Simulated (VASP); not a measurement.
# The band structure of MoS₂

MoS₂ in the hexagonal space group P6̄m2, with a = 3.184 Å and c = 17.335 Å. These bands were computed with PBEsol in VASP (14 × 14 × 4 k-points). Zero is the top of the valence band.

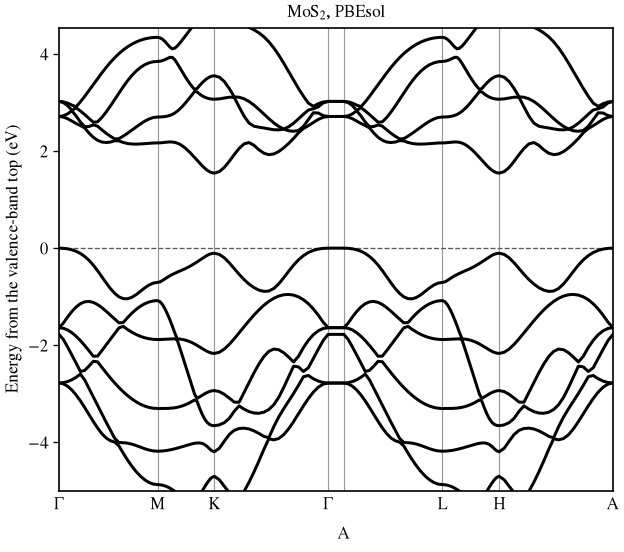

On the lines shown, the highest filled state is at Γ and A, the lowest empty one at K and H. The gap between them is 1.55 eV and indirect; the smallest vertical gap is 1.65 eV, at K and H. Gaps from PBEsol tend to fall short of measured ones, often by a third or more. The run leaves out spin–orbit coupling, which splits some of these bands by up to a few tenths of an eV.

| point | highest filled (eV) | lowest empty (eV) | difference (eV) |
| --- | --- | --- | --- |
| Γ | 0.00 | 2.71 | 2.71 |
| M | −0.71 | 2.17 | 2.87 |
| K | −0.11 | 1.55 | 1.65 |
| A | 0.00 | 2.71 | 2.71 |
| L | −0.71 | 2.17 | 2.87 |
| H | −0.11 | 1.55 | 1.65 |

Measured cost: 2.8 min on 4 MPI ranks of AMD EPYC 7R43 (Zen 3), shared host (VASP, SCF and bands, PBEsol, MoS2, 3 atoms, k-mesh 14×14×4, cutoff 400 eV).
